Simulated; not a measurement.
# GeHO (quartet): PBE, r2SCAN, PBE0, B3LYP, wB97M-V, B2PLYP over vertical spin and charge gaps, cc-pVTZ

Aim: run GeHO (quartet) with these functionals over vertical spin and charge gaps, and hold them against the top wave-function level at the same points.

The runs use an electronic-structure code, Gaussian basis; cc-pVTZ, all electrons in the functionals, frozen cores in the correlation of double hybrids and RPA.

The runs, in order: PBE, r2SCAN, PBE0, B3LYP, wB97M-V, B2PLYP, at charge 0, quartet; charge 0, doublet; charge 0, sextet; charge 1, triplet; charge 1, quintet.

9 further runs of the same task are left out: 4 for a known fault of the program, 5 set aside as unsound or not needed.

### 1 What is computed

The geometry is a PBE0/def2-TZVP stationary point (not a proven minimum). No spin-orbit coupling is included. The filled d shell of Ge may be among the frozen orbitals whatever the setting's name suggests; the logs give the count.

3 atoms, charge 0, spin multiplicity 4.

Atoms are counted from 1 here; the program's logs count them from 0.

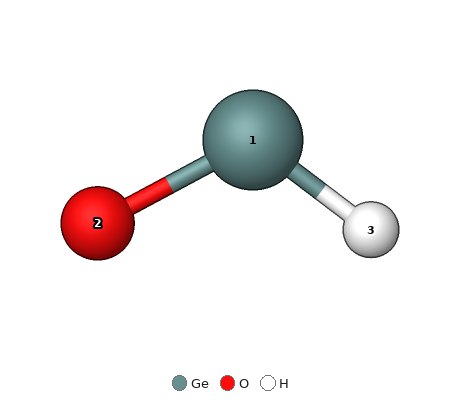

The geometry (germanium teal, oxygen red, hydrogen white); atoms are numbered from 1 in the order of the file.

No dispersion term is added; wB97M-V holds VV10 nonlocal correlation. B3LYP takes the VWN-RPA correlation.

The geometry shown and the zero of energy belong to the point charge 0, quartet. The yardstick, UCCSDT(Q), and other wave-function levels (R restricted, U unrestricted, valence and pair active spaces) come from earlier runs.

### 2 PBE, charge 0, quartet

in.yaml

```yaml
crystal:
  periodic: [false, false, false]
  atoms:
    - {symbol: Ge, position_ang: [0.000000, -0.037540, 0.321995]}
    - {symbol: O, position_ang: [0.000000, 0.086176, -1.528961]}
    - {symbol: H, position_ang: [0.000000, 1.337542, 1.064259]}
basis:
  gaussian: {orbitals: cc-pVTZ}
magnetization: {spin_polarized: true, initial_magnetization: 3}
hamiltonian: {xc: {name: PBE}}
output: {orbitals: {seedname: orbitals}}
```

Command:

```bash
dft run in.yaml --threads 1 --pin off --events-out ev --progress --plain --max-ram 4096MiB --backend cpu
```

Log (excerpt; [...] marks lines left out):

```text
Functional definition: PBE
  name "PBE"
  cite "Perdew, Burke & Ernzerhof, Phys. Rev. Lett. 77, 3865 (1996) doi:10.1103/PhysRevLett.77.3865"
  parent pbe
[...]
584 factors; their error is unknown
[...]
mean field -58567.91802979 eV, -2152.3312888341 hartree, gradient 5.3e-6 eV, S^2 3.754324; 4 other end points of the search recorded, 0 dependent functions left out
reference -58567.91806243 eV, -2152.3312900338 hartree; 22, 19 occupied and 65, 68 virtual orbitals, 584 factors
Total energy: -58567.91806243 eV, -2152.3312900338 hartree
```

Wall time 6 s (1 thread of AMD EPYC 7R13, shared host).

From the report: ⟨S²⟩ of the determinant 3.754 (pure quartet: 3.75).

### 3 PBE, charge 0, doublet

Edit in.yaml of step 2 so:

```diff
@@ -8,3 +8,3 @@
   gaussian: {orbitals: cc-pVTZ}
-magnetization: {spin_polarized: true, initial_magnetization: 3}
+magnetization: {spin_polarized: true, initial_magnetization: 1}
 hamiltonian: {xc: {name: PBE}}
```

Same command.

Log (excerpt; [...] marks lines left out):

```text
Functional definition: PBE
  name "PBE"
  cite "Perdew, Burke & Ernzerhof, Phys. Rev. Lett. 77, 3865 (1996) doi:10.1103/PhysRevLett.77.3865"
  parent pbe
[...]
584 factors; their error is unknown
[...]
mean field -58570.65912746 eV, -2152.4320223154 hartree, gradient 3.3e-5 eV, S^2 0.756013; 4 other end points of the search recorded, 0 dependent functions left out
reference -58570.65915535 eV, -2152.4320233405 hartree; 21, 20 occupied and 66, 67 virtual orbitals, 584 factors
Total energy: -58570.65915535 eV, -2152.4320233405 hartree
```

It took 5.5 s on 1 thread of AMD EPYC 7R13, shared host.

From the report: ⟨S²⟩ of the determinant 0.756 (pure doublet: 0.75).

From charge 0, quartet: -264.5 kJ/mol.

### 4 PBE, charge 0, sextet

Edit in.yaml of step 3 so:

```diff
@@ -8,3 +8,3 @@
   gaussian: {orbitals: cc-pVTZ}
-magnetization: {spin_polarized: true, initial_magnetization: 1}
+magnetization: {spin_polarized: true, initial_magnetization: 5}
 hamiltonian: {xc: {name: PBE}}
```

Same command.

Log (excerpt; [...] marks lines left out):

```text
Functional definition: PBE
  name "PBE"
  cite "Perdew, Burke & Ernzerhof, Phys. Rev. Lett. 77, 3865 (1996) doi:10.1103/PhysRevLett.77.3865"
  parent pbe
[...]
584 factors; their error is unknown
[...]
mean field -58561.27966286 eV, -2152.0873333489 hartree, gradient 1.5e-5 eV, S^2 8.754125; 7 other end points of the search recorded, 0 dependent functions left out
reference -58561.27969815 eV, -2152.0873346461 hartree; 23, 18 occupied and 64, 69 virtual orbitals, 584 factors
Total energy: -58561.27969815 eV, -2152.0873346461 hartree
```

It took 6 s on 1 thread of AMD EPYC 7R13, shared host.

From the report: ⟨S²⟩ of the determinant 8.754 (pure sextet: 8.75).

From charge 0, quartet: +640.5 kJ/mol.

### 5 PBE, charge 1, triplet

Edit in.yaml of step 4 so:

```diff
@@ -8,3 +8,4 @@
   gaussian: {orbitals: cc-pVTZ}
-magnetization: {spin_polarized: true, initial_magnetization: 5}
+total_charge: 1
+magnetization: {spin_polarized: true, initial_magnetization: 2}
 hamiltonian: {xc: {name: PBE}}
```

Same command.

Log (excerpt; [...] marks lines left out):

```text
Functional definition: PBE
  name "PBE"
  cite "Perdew, Burke & Ernzerhof, Phys. Rev. Lett. 77, 3865 (1996) doi:10.1103/PhysRevLett.77.3865"
  parent pbe
[...]
584 factors; their error is unknown
[...]
mean field -58560.30853141 eV, -2152.0516449264 hartree, gradient 6.0e-6 eV, S^2 2.006832; 4 other end points of the search recorded, 0 dependent functions left out
reference -58560.30856335 eV, -2152.0516461002 hartree; 21, 19 occupied and 66, 68 virtual orbitals, 584 factors
Total energy: -58560.30856335 eV, -2152.0516461002 hartree
```

It took 6.5 s on 1 thread of AMD EPYC 7R13, shared host.

From the report: ⟨S²⟩ of the determinant 2.007 (pure triplet: 2.00).

From charge 0, quartet: +734.2 kJ/mol.

### 6 PBE, charge 1, quintet

Edit in.yaml of step 5 so:

```diff
@@ -9,3 +9,3 @@
 total_charge: 1
-magnetization: {spin_polarized: true, initial_magnetization: 2}
+magnetization: {spin_polarized: true, initial_magnetization: 4}
 hamiltonian: {xc: {name: PBE}}
```

The command is unchanged.

Log (excerpt; [...] marks lines left out):

```text
Functional definition: PBE
  name "PBE"
  cite "Perdew, Burke & Ernzerhof, Phys. Rev. Lett. 77, 3865 (1996) doi:10.1103/PhysRevLett.77.3865"
  parent pbe
[...]
584 factors; their error is unknown
[...]
mean field -58555.90552253 eV, -2151.8898373346 hartree, gradient 1.5e-5 eV, S^2 6.005865; 7 other end points of the search recorded, 0 dependent functions left out
reference -58555.90555757 eV, -2151.8898386224 hartree; 22, 18 occupied and 65, 69 virtual orbitals, 584 factors
Total energy: -58555.90555757 eV, -2151.8898386224 hartree
```

It took 6 s on 1 thread of AMD EPYC 7R13, shared host.

From the report: ⟨S²⟩ of the determinant 6.006 (pure quintet: 6.00).

From charge 0, quartet: +1159.0 kJ/mol.

### 7 r2SCAN, charge 0, quartet

Edit in.yaml of step 6 so:

```diff
@@ -8,5 +8,3 @@
   gaussian: {orbitals: cc-pVTZ}
-total_charge: 1
-magnetization: {spin_polarized: true, initial_magnetization: 4}
-hamiltonian: {xc: {name: PBE}}
-output: {orbitals: {seedname: orbitals}}
+magnetization: {spin_polarized: true, initial_magnetization: 3}
+hamiltonian: {xc: {name: r2SCAN}}
```

Launched as before.

Log (excerpt; [...] marks lines left out):

```text
Functional definition: r2SCAN
  name "r2SCAN"
  cite "Furness, Kaplan, Ning, Perdew & Sun, J. Phys. Chem. Lett. 11, 8208 (2020) doi:10.1021/acs.jpclett.0c02405"
  cite "Furness, Kaplan, Ning, Perdew & Sun, J. Phys. Chem. Lett. 11, 9248 (2020) doi:10.1021/acs.jpclett.0c03077"
  parent r2scan
[...]
584 factors; their error is unknown
[...]
mean field -58577.54545254 eV, -2152.6850900945 hartree, gradient 3.3e-6 eV, S^2 3.760091; 2 other end points of the search recorded, 0 dependent functions left out
reference -58577.54546431 eV, -2152.6850905269 hartree; 22, 19 occupied and 65, 68 virtual orbitals, 584 factors
Total energy: -58577.54546431 eV, -2152.6850905269 hartree
```

Run time: 17 s. Hardware: 1 thread of AMD EPYC 7R13, shared host.

From the report: ⟨S²⟩ of the determinant 3.760 (pure quartet: 3.75).

### 8 r2SCAN, charge 0, doublet

Edit in.yaml of step 7 so:

```diff
@@ -8,3 +8,3 @@
   gaussian: {orbitals: cc-pVTZ}
-magnetization: {spin_polarized: true, initial_magnetization: 3}
+magnetization: {spin_polarized: true, initial_magnetization: 1}
 hamiltonian: {xc: {name: r2SCAN}}
```

Same command.

Log (excerpt; [...] marks lines left out):

```text
Functional definition: r2SCAN
  name "r2SCAN"
  cite "Furness, Kaplan, Ning, Perdew & Sun, J. Phys. Chem. Lett. 11, 8208 (2020) doi:10.1021/acs.jpclett.0c02405"
  cite "Furness, Kaplan, Ning, Perdew & Sun, J. Phys. Chem. Lett. 11, 9248 (2020) doi:10.1021/acs.jpclett.0c03077"
  parent r2scan
[...]
584 factors; their error is unknown
[...]
mean field -58579.83640205 eV, -2152.7692809361 hartree, gradient 1.9e-5 eV, S^2 0.767909; 1 other end points of the search recorded, 0 dependent functions left out
reference -58579.83641305 eV, -2152.7692813403 hartree; 21, 20 occupied and 66, 67 virtual orbitals, 584 factors
Total energy: -58579.83641305 eV, -2152.7692813403 hartree
```

Wall time 4.5 s (1 thread of AMD EPYC 7R13, shared host).

From the report: ⟨S²⟩ of the determinant 0.768 (pure doublet: 0.75).

From charge 0, quartet: -221.0 kJ/mol.

### 9 r2SCAN, charge 0, sextet

Edit in.yaml of step 8 so:

```diff
@@ -8,3 +8,4 @@
   gaussian: {orbitals: cc-pVTZ}
-magnetization: {spin_polarized: true, initial_magnetization: 1}
+magnetization: {spin_polarized: true, initial_magnetization: 5}
 hamiltonian: {xc: {name: r2SCAN}}
+output: {forces: true}
```

Launched as before.

Log:

```text
Functional definition: r2SCAN
  name "r2SCAN"
  cite "Furness, Kaplan, Ning, Perdew & Sun, J. Phys. Chem. Lett. 11, 8208 (2020) doi:10.1021/acs.jpclett.0c02405"
  cite "Furness, Kaplan, Ning, Perdew & Sun, J. Phys. Chem. Lett. 11, 9248 (2020) doi:10.1021/acs.jpclett.0c03077"
  parent r2scan
  parameter k0 = 0.174
  parameter k1 = 0.065
  parameter a1 = 4.9479
  exchange = r2scan_x(k0 = k0, k1 = k1, a1 = a1)
  correlation = r2scan_c
584 factors; their error is unknown
mean field evaluation 1: about -58569.4638 eV, gradient 1.4e1 eV
mean field evaluation 2: about -58560.9435 eV, gradient 3.8e1 eV
mean field evaluation 4: about -58570.9290 eV, gradient 2.7e0 eV
mean field evaluation 8: about -58570.9836 eV, gradient 2.1e-1 eV
mean field evaluation 16: about -58570.9798 eV, gradient 1.2e-3 eV
mean field evaluation 32: about -58570.9792 eV, gradient 7.2e-2 eV
mean field -58570.97983509 eV, -2152.4438081033 hartree, gradient 1.8e-5 eV, S^2 8.758306; 4 other end points of the search recorded, 0 dependent functions left out
the calculation of the forces begins
reference -58570.97984766 eV, -2152.4438085653 hartree; 23, 18 occupied and 64, 69 virtual orbitals, 584 factors
Total energy: -58570.97984766 eV, -2152.4438085653 hartree
Atom 0 at     0.000000    -0.037540     0.321995 Å, force     0.000000     0.011660     6.713858 eV/Å
Atom 1 at     0.000000     0.086176    -1.528961 Å, force    -0.000000    -0.020948    -7.414116 eV/Å
Atom 2 at     0.000000     1.337542     1.064259 Å, force    -0.000000     0.009288     0.700257 eV/Å
Dipole moment:    -0.000000    -0.066519    -0.450236 e Å
```

Run time: 9 s. Hardware: 1 thread of AMD EPYC 7R13, shared host.

From the report: ⟨S²⟩ of the determinant 8.758 (pure sextet: 8.75).

From charge 0, quartet: +633.5 kJ/mol.

### 10 r2SCAN, charge 1, triplet

Edit in.yaml of step 9 so:

```diff
@@ -8,3 +8,4 @@
   gaussian: {orbitals: cc-pVTZ}
-magnetization: {spin_polarized: true, initial_magnetization: 5}
+total_charge: 1
+magnetization: {spin_polarized: true, initial_magnetization: 2}
 hamiltonian: {xc: {name: r2SCAN}}
```

Same command.

Log:

```text
Functional definition: r2SCAN
  name "r2SCAN"
  cite "Furness, Kaplan, Ning, Perdew & Sun, J. Phys. Chem. Lett. 11, 8208 (2020) doi:10.1021/acs.jpclett.0c02405"
  cite "Furness, Kaplan, Ning, Perdew & Sun, J. Phys. Chem. Lett. 11, 9248 (2020) doi:10.1021/acs.jpclett.0c03077"
  parent r2scan
  parameter k0 = 0.174
  parameter k1 = 0.065
  parameter a1 = 4.9479
  exchange = r2scan_x(k0 = k0, k1 = k1, a1 = a1)
  correlation = r2scan_c
584 factors; their error is unknown
mean field evaluation 1: about -58530.8816 eV, gradient 9.2e1 eV
mean field evaluation 2: about -58253.0145 eV, gradient 1.7e2 eV
mean field evaluation 4: about -58562.2293 eV, gradient 3.8e1 eV
mean field evaluation 8: about -58569.7223 eV, gradient 5.7e-1 eV
mean field evaluation 16: about -58569.7190 eV, gradient 6.2e-4 eV
mean field evaluation 32: about -58569.5348 eV, gradient 7.5e-3 eV
mean field -58569.71895174 eV, -2152.3974714952 hartree, gradient 9.5e-6 eV, S^2 2.015182; 4 other end points of the search recorded, 0 dependent functions left out
the calculation of the forces begins
reference -58569.71896335 eV, -2152.3974719217 hartree; 21, 19 occupied and 66, 68 virtual orbitals, 584 factors
Total energy: -58569.71896335 eV, -2152.3974719217 hartree
Atom 0 at     0.000000    -0.037540     0.321995 Å, force     0.000000    -0.193529    -1.774359 eV/Å
Atom 1 at     0.000000     0.086176    -1.528961 Å, force    -0.000000    -0.040457     1.751148 eV/Å
Atom 2 at     0.000000     1.337542     1.064259 Å, force    -0.000000     0.233986     0.023211 eV/Å
Dipole moment:    -0.000000     0.042094     0.528865 e Å
```

Run time: 13 s. Hardware: 1 thread of AMD EPYC 7R13, shared host.

From the report: ⟨S²⟩ of the determinant 2.015 (pure triplet: 2.00).

From charge 0, quartet: +755.1 kJ/mol.

### 11 r2SCAN, charge 1, quintet

Edit in.yaml of step 10 so:

```diff
@@ -9,3 +9,3 @@
 total_charge: 1
-magnetization: {spin_polarized: true, initial_magnetization: 2}
+magnetization: {spin_polarized: true, initial_magnetization: 4}
 hamiltonian: {xc: {name: r2SCAN}}
```

The command is unchanged.

Log:

```text
Functional definition: r2SCAN
  name "r2SCAN"
  cite "Furness, Kaplan, Ning, Perdew & Sun, J. Phys. Chem. Lett. 11, 8208 (2020) doi:10.1021/acs.jpclett.0c02405"
  cite "Furness, Kaplan, Ning, Perdew & Sun, J. Phys. Chem. Lett. 11, 9248 (2020) doi:10.1021/acs.jpclett.0c03077"
  parent r2scan
  parameter k0 = 0.174
  parameter k1 = 0.065
  parameter a1 = 4.9479
  exchange = r2scan_x(k0 = k0, k1 = k1, a1 = a1)
  correlation = r2scan_c
584 factors; their error is unknown
mean field evaluation 1: about -58552.5800 eV, gradient 5.4e1 eV
mean field evaluation 2: about -58437.0261 eV, gradient 1.3e2 eV
mean field evaluation 4: about -58562.9133 eV, gradient 2.2e1 eV
mean field evaluation 8: about -58565.6270 eV, gradient 6.2e-1 eV
mean field evaluation 16: about -58565.6257 eV, gradient 6.2e-3 eV
mean field evaluation 32: about -58565.6074 eV, gradient 1.2e0 eV
mean field -58565.62568421 eV, -2152.2470466879 hartree, gradient 3.3e-5 eV, S^2 6.011708; 4 other end points of the search recorded, 0 dependent functions left out
the calculation of the forces begins
reference -58565.62569669 eV, -2152.2470471463 hartree; 22, 18 occupied and 65, 69 virtual orbitals, 584 factors
Total energy: -58565.62569669 eV, -2152.2470471463 hartree
Atom 0 at     0.000000    -0.037540     0.321995 Å, force    -0.000000    -1.007980     4.238488 eV/Å
Atom 1 at     0.000000     0.086176    -1.528961 Å, force     0.000000     0.622149    -3.966138 eV/Å
Atom 2 at     0.000000     1.337542     1.064259 Å, force     0.000000     0.385831    -0.272350 eV/Å
Dipole moment:    -0.000000     0.083431    -0.199324 e Å
```

Wall time 8.5 s (1 thread of AMD EPYC 7R13, shared host).

From the report: ⟨S²⟩ of the determinant 6.012 (pure quintet: 6.00).

From charge 0, quartet: +1150.1 kJ/mol.

### 12 PBE0, charge 0, quartet

Edit in.yaml of step 11 so:

```diff
@@ -8,5 +8,4 @@
   gaussian: {orbitals: cc-pVTZ}
-total_charge: 1
-magnetization: {spin_polarized: true, initial_magnetization: 4}
-hamiltonian: {xc: {name: r2SCAN}}
-output: {forces: true}
+magnetization: {spin_polarized: true, initial_magnetization: 3}
+hamiltonian: {xc: {name: PBE0}}
+output: {orbitals: {seedname: orbitals}}
```

Launched as before.

Log (excerpt; [...] marks lines left out):

```text
Functional definition: PBE0
  name "PBE0"
  cite "Adamo & Barone, J. Chem. Phys. 110, 6158 (1999) doi:10.1063/1.478522"
  cite "Perdew, Burke & Ernzerhof, Phys. Rev. Lett. 77, 3865 (1996) doi:10.1103/PhysRevLett.77.3865"
  parent pbe
[...]
641 factors; their error is unknown
[...]
mean field -58569.36475909 eV, -2152.3844551552 hartree, gradient 6.3e-6 eV, S^2 3.757664; 2 other end points of the search recorded, 0 dependent functions left out
reference -58569.36478381 eV, -2152.3844560639 hartree; 22, 19 occupied and 65, 68 virtual orbitals, 641 factors
Total energy: -58569.36478381 eV, -2152.3844560639 hartree
```

Run time: 8.5 s. Hardware: 1 thread of AMD EPYC 7R13, shared host.

From the report: ⟨S²⟩ of the determinant 3.758 (pure quartet: 3.75).

### 13 PBE0, charge 0, doublet

Edit in.yaml of step 12 so:

```diff
@@ -8,3 +8,3 @@
   gaussian: {orbitals: cc-pVTZ}
-magnetization: {spin_polarized: true, initial_magnetization: 3}
+magnetization: {spin_polarized: true, initial_magnetization: 1}
 hamiltonian: {xc: {name: PBE0}}
```

Launched as before.

Log (excerpt; [...] marks lines left out):

```text
Functional definition: PBE0
  name "PBE0"
  cite "Adamo & Barone, J. Chem. Phys. 110, 6158 (1999) doi:10.1063/1.478522"
  cite "Perdew, Burke & Ernzerhof, Phys. Rev. Lett. 77, 3865 (1996) doi:10.1103/PhysRevLett.77.3865"
  parent pbe
[...]
641 factors; their error is unknown
[...]
mean field -58571.58680228 eV, -2152.4661137364 hartree, gradient 3.3e-5 eV, S^2 0.767853; 3 other end points of the search recorded, 0 dependent functions left out
reference -58571.58682337 eV, -2152.4661145115 hartree; 21, 20 occupied and 66, 67 virtual orbitals, 641 factors
Total energy: -58571.58682337 eV, -2152.4661145115 hartree
```

Run time: 3.2 s. Hardware: 1 thread of AMD EPYC 7R13, shared host.

From the report: ⟨S²⟩ of the determinant 0.768 (pure doublet: 0.75).

From charge 0, quartet: -214.4 kJ/mol.

### 14 PBE0, charge 0, sextet

Edit in.yaml of step 13 so:

```diff
@@ -8,4 +8,4 @@
   gaussian: {orbitals: cc-pVTZ}
-magnetization: {spin_polarized: true, initial_magnetization: 1}
+magnetization: {spin_polarized: true, initial_magnetization: 5}
 hamiltonian: {xc: {name: PBE0}}
-output: {orbitals: {seedname: orbitals}}
+output: {forces: true, orbitals: {seedname: orbitals}}
```

Same command.

Log (excerpt; [...] marks lines left out):

```text
Functional definition: PBE0
  name "PBE0"
  cite "Adamo & Barone, J. Chem. Phys. 110, 6158 (1999) doi:10.1063/1.478522"
  cite "Perdew, Burke & Ernzerhof, Phys. Rev. Lett. 77, 3865 (1996) doi:10.1103/PhysRevLett.77.3865"
  parent pbe
[...]
641 factors; their error is unknown
[...]
mean field -58562.86781169 eV, -2152.1456967422 hartree, gradient 2.2e-5 eV, S^2 8.755974; 3 other end points of the search recorded, 0 dependent functions left out
[...]
reference -58562.86783809 eV, -2152.1456977123 hartree; 23, 18 occupied and 64, 69 virtual orbitals, 641 factors
Total energy: -58562.86783809 eV, -2152.1456977123 hartree
Atom 0 at     0.000000    -0.037540     0.321995 Å, force     0.000000     0.129168     7.171078 eV/Å
Atom 1 at     0.000000     0.086176    -1.528961 Å, force    -0.000000     0.011058    -7.780519 eV/Å
Atom 2 at     0.000000     1.337542     1.064259 Å, force     0.000000    -0.140225     0.609441 eV/Å
Dipole moment:    -0.000000    -0.069408    -0.496479 e Å
```

It took 4.6 s on 1 thread of AMD EPYC 7R13, shared host.

From the report: ⟨S²⟩ of the determinant 8.756 (pure sextet: 8.75).

From charge 0, quartet: +626.9 kJ/mol.

### 15 PBE0, charge 1, triplet

Edit in.yaml of step 14 so:

```diff
@@ -8,3 +8,4 @@
   gaussian: {orbitals: cc-pVTZ}
-magnetization: {spin_polarized: true, initial_magnetization: 5}
+total_charge: 1
+magnetization: {spin_polarized: true, initial_magnetization: 2}
 hamiltonian: {xc: {name: PBE0}}
```

Same command.

Log (excerpt; [...] marks lines left out):

```text
Functional definition: PBE0
  name "PBE0"
  cite "Adamo & Barone, J. Chem. Phys. 110, 6158 (1999) doi:10.1063/1.478522"
  cite "Perdew, Burke & Ernzerhof, Phys. Rev. Lett. 77, 3865 (1996) doi:10.1103/PhysRevLett.77.3865"
  parent pbe
[...]
641 factors; their error is unknown
[...]
mean field -58561.59700138 eV, -2152.0989953245 hartree, gradient 6.3e-6 eV, S^2 2.011838; 1 other end points of the search recorded, 0 dependent functions left out
[...]
reference -58561.59702532 eV, -2152.0989962043 hartree; 21, 19 occupied and 66, 68 virtual orbitals, 641 factors
Total energy: -58561.59702532 eV, -2152.0989962043 hartree
Atom 0 at     0.000000    -0.037540     0.321995 Å, force    -0.000000    -0.183831    -1.881931 eV/Å
Atom 1 at     0.000000     0.086176    -1.528961 Å, force    -0.000000    -0.064643     1.824985 eV/Å
Atom 2 at     0.000000     1.337542     1.064259 Å, force     0.000000     0.248474     0.056945 eV/Å
Dipole moment:    -0.000000     0.039655     0.562224 e Å
```

Run time: 5.5 s. Hardware: 1 thread of AMD EPYC 7R13, shared host; peak memory 0.26 GiB.

From the report: ⟨S²⟩ of the determinant 2.012 (pure triplet: 2.00).

From charge 0, quartet: +749.5 kJ/mol.

### 16 PBE0, charge 1, quintet

Edit in.yaml of step 15 so:

```diff
@@ -9,3 +9,3 @@
 total_charge: 1
-magnetization: {spin_polarized: true, initial_magnetization: 2}
+magnetization: {spin_polarized: true, initial_magnetization: 4}
 hamiltonian: {xc: {name: PBE0}}
```

The command is unchanged.

Log (excerpt; [...] marks lines left out):

```text
Functional definition: PBE0
  name "PBE0"
  cite "Adamo & Barone, J. Chem. Phys. 110, 6158 (1999) doi:10.1063/1.478522"
  cite "Perdew, Burke & Ernzerhof, Phys. Rev. Lett. 77, 3865 (1996) doi:10.1103/PhysRevLett.77.3865"
  parent pbe
[...]
641 factors; their error is unknown
[...]
mean field -58557.54834865 eV, -2151.9502100809 hartree, gradient 7.8e-6 eV, S^2 6.008300; 3 other end points of the search recorded, 0 dependent functions left out
[...]
reference -58557.54837499 eV, -2151.9502110490 hartree; 22, 18 occupied and 65, 69 virtual orbitals, 641 factors
Total energy: -58557.54837499 eV, -2151.9502110490 hartree
Atom 0 at     0.000000    -0.037540     0.321995 Å, force    -0.000000    -0.883996     4.687305 eV/Å
Atom 1 at     0.000000     0.086176    -1.528961 Å, force    -0.000000     0.605169    -4.420970 eV/Å
Atom 2 at     0.000000     1.337542     1.064259 Å, force     0.000000     0.278828    -0.266335 eV/Å
Dipole moment:    -0.000000     0.085916    -0.236857 e Å
```

It took 4.2 s on 1 thread of AMD EPYC 7R13, shared host.

From the report: ⟨S²⟩ of the determinant 6.008 (pure quintet: 6.00).

From charge 0, quartet: +1140.1 kJ/mol.

[end of part 1 of 3]
